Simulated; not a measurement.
# C₂H₄SSeSi: a few dozen steps of dynamics

What does C₂H₄SSeSi do in its first 60 fs with a Langevin thermostat, with the temperature set to 500 K?

Computed with an electronic-structure code, Gaussian basis. Level: PBE/def2-SVP with D4 dispersion.

## 1. Structure used throughout

The geometry comes from an earlier relaxation with PBE0-D4/def2-TZVP; it is a stationary point, not always the lowest conformer.

SMILES `SC1=C[Se][SiH2]1`, 9 atoms, charge 0, spin multiplicity 1.

Atoms are counted from 1 here; the program's logs count them from 0.

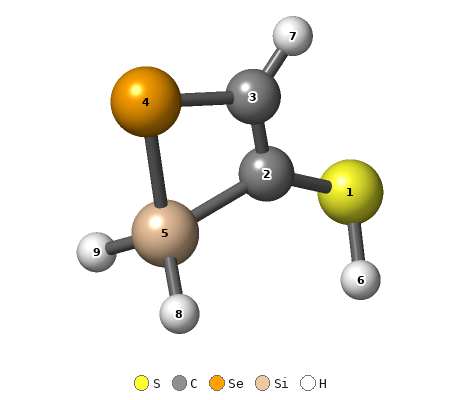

The geometry (sulfur yellow, carbon grey, selenium orange, silicon light orange, hydrogen white); atoms are numbered from 1 in the order of the file.

## 2. Dynamics

The input, in.yaml:

```yaml
crystal:
  periodic: [false, false, false]
  atoms:
    - {symbol: S, position_ang: [0.451262, 2.205166, -0.207432]}
    - {symbol: C, position_ang: [0.308567, 0.465921, -0.174152]}
    - {symbol: C, position_ang: [1.238396, -0.392843, -0.621762]}
    - {symbol: Se, position_ang: [0.747995, -2.220512, -0.230928]}
    - {symbol: Si, position_ang: [-0.838852, -0.775903, 0.593205]}
    - {symbol: H, position_ang: [-0.858683, 2.476898, -0.320965]}
    - {symbol: H, position_ang: [2.175657, -0.169208, -1.123461]}
    - {symbol: H, position_ang: [-2.192579, -0.898213, -0.003601]}
    - {symbol: H, position_ang: [-0.943263, -0.737606, 2.071997]}
basis:
  gaussian: {orbitals: def2-SVP}
magnetization: {spin_polarized: true, initial_magnetization: 0}
hamiltonian: {xc: {name: PBE}, dispersion: d4}
md: {timestep: 2 fs, n_steps: 30, ensemble: nvt_langevin, temperature: 500, initial_velocities: maxwell_boltzmann, friction: 0.01, seed: 930}
```

The run is started by

```sh
$ dft run in.yaml --threads 4 --pin off --events-out ev --progress --plain --max-ram 10444MiB
```

Log (excerpt; [...] marks lines left out):

```text
Functional definition: PBE
  name "PBE"
  cite "Perdew, Burke & Ernzerhof, Phys. Rev. Lett. 77, 3865 (1996) doi:10.1103/PhysRevLett.77.3865"
  parent pbe
[...]
1295 factors; their error is unknown
[...]
mean field -86164.45328995 eV, -3166.4852540414 hartree, gradient 2.5e-5 eV, S^2 0.000000; 0 other end points of the search recorded, 0 dependent functions left out
[...]
reference -86164.45332257 eV, -3166.4852552404 hartree; 40, 40 occupied and 76, 76 virtual orbitals, 1295 factors
md step     0: t =     0.00 fs  T =   444.4 K  F+E_penalty+E_count = -86164.76284235 eV  E_kin = 0.517040 eV  (34 SCF iters)
[...]
md step     7: t =    14.00 fs  T =   354.6 K  F+E_penalty+E_count = -86164.58174354 eV  E_kin = 0.412522 eV  (34 SCF iters, 5 dispersion substeps)
[...]
md step    14: t =    28.00 fs  T =   256.4 K  F+E_penalty+E_count = -86164.49193896 eV  E_kin = 0.298301 eV  (35 SCF iters, 5 dispersion substeps)
[...]
md step    21: t =    42.00 fs  T =   351.6 K  F+E_penalty+E_count = -86164.50580957 eV  E_kin = 0.409002 eV  (33 SCF iters, 5 dispersion substeps)
[...]
md step    28: t =    56.00 fs  T =   458.1 K  F+E_penalty+E_count = -86164.72393504 eV  E_kin = 0.532963 eV  (33 SCF iters, 5 dispersion substeps)
[...]
md step    29: t =    58.00 fs  T =   448.5 K  F+E_penalty+E_count = -86164.67586356 eV  E_kin = 0.521776 eV  (34 SCF iters, 5 dispersion substeps)
[...]
md step    30: t =    60.00 fs  T =   370.7 K  F+E_penalty+E_count = -86164.65993324 eV  E_kin = 0.431303 eV  (35 SCF iters, 5 dispersion substeps)
Total energy: -86164.65996586 eV, -3166.4928492410 hartree
Atom 0 at     0.572907     2.241248    -0.477442 Å, force    -0.607329     0.491162     0.098616 eV/Å
Atom 1 at     0.432472     0.512850    -0.242673 Å, force    -1.794766     0.750222     1.280761 eV/Å
Atom 2 at     1.172681    -0.429584    -0.805613 Å, force     2.260217    -1.819072    -1.165498 eV/Å
Atom 3 at     0.786658    -2.242529    -0.128081 Å, force     0.282302    -0.019264    -0.215036 eV/Å
Atom 4 at    -0.576541    -0.696944     0.851844 Å, force    -0.545183     0.399142    -0.206865 eV/Å
Atom 5 at    -0.773602     2.580834    -0.298943 Å, force     0.755356    -0.296193    -0.083209 eV/Å
Atom 6 at     2.061214    -0.359445    -1.491698 Å, force    -0.625734     0.187596     0.186689 eV/Å
Atom 7 at    -2.024505    -0.884897     0.450832 Å, force     0.114447     0.142442     0.030848 eV/Å
Atom 8 at    -0.541415    -0.630882     2.347992 Å, force     0.160690     0.163964     0.073694 eV/Å
Dipole moment:    -0.216601     0.141627     0.101097 e Å
```

It took 98 s on 4 threads of Intel Xeon Platinum 8259CL at 2.50GHz, shared host.

## 3. Frames and traces

One row in 2; energies are counted from the first frame:

```
time (fs)  T (K)  potential (meV)  C2–Si5 (Å)
      0.0    444              0.0       1.857
      4.0    327            118.1       1.822
      8.0    288            236.9       1.799
     12.0    328            178.7       1.800
     16.0    290            214.0       1.835
     20.0    278            201.6       1.880
     24.0    342            186.5       1.919
     28.0    256            270.9       1.939
     32.0    339            213.6       1.942
     36.0    396            138.7       1.932
     40.0    296            278.4       1.918
     44.0    324            308.0       1.894
     48.0    391            321.9       1.877
     52.0    382            236.0       1.879
     56.0    458             38.9       1.895
     60.0    371            102.9       1.918
```

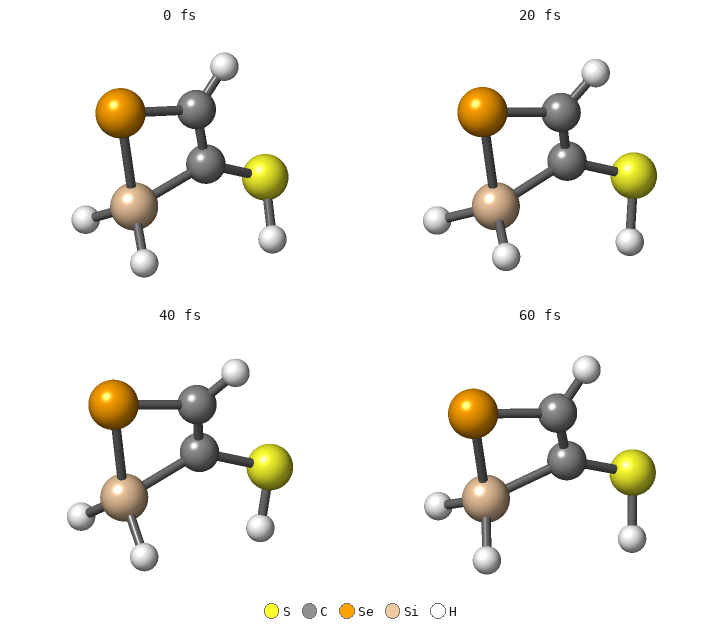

Four frames; sticks are those of the first frame.

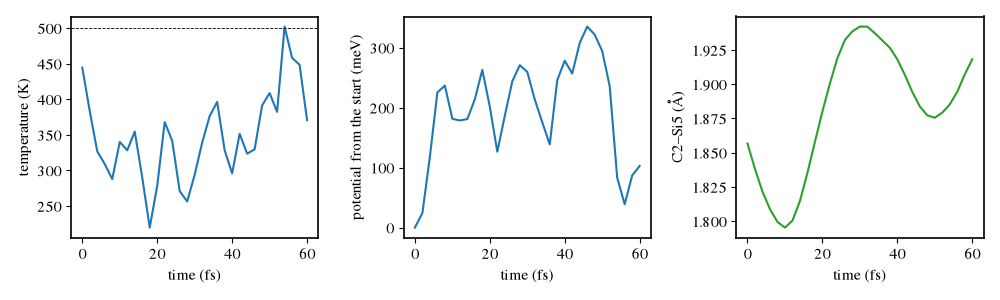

Temperature (the set value dashed), potential energy and the bond that swings most.

Positions (Å) and forces (eV/Å) at 60.0 fs:

```xyz
9

S     0.573    2.241   -0.477   -0.607    0.491    0.099
C     0.432    0.513   -0.243   -1.795    0.750    1.281
C     1.173   -0.430   -0.806    2.260   -1.819   -1.165
Se    0.787   -2.243   -0.128    0.282   -0.019   -0.215
Si   -0.577   -0.697    0.852   -0.545    0.399   -0.207
H    -0.774    2.581   -0.299    0.755   -0.296   -0.083
H     2.061   -0.359   -1.492   -0.626    0.188    0.187
H    -2.025   -0.885    0.451    0.114    0.142    0.031
H    -0.541   -0.631    2.348    0.161    0.164    0.074
```

## 4. Results

| quantity | value |
| --- | --- |
| length | 30 steps of 2.0 fs |
| temperature, first and last frame | 444, 371 K |
| temperature, second half | mean 375 K, from 294 to 502 K |
| swing of the potential | 335 meV |
| range of C2–Si5 | 1.795 to 1.942 Å |

In words: From 444 K at the start the temperature swings between 220 and 502 K: with 9 atoms there is no steady value. The first value differs from the one set because the log counts other degrees of freedom than the draw of velocities did. C2–Si5 swings as far as any bond, by 0.15 Å; no bond breaks. A run of 60 fs gives no averages.
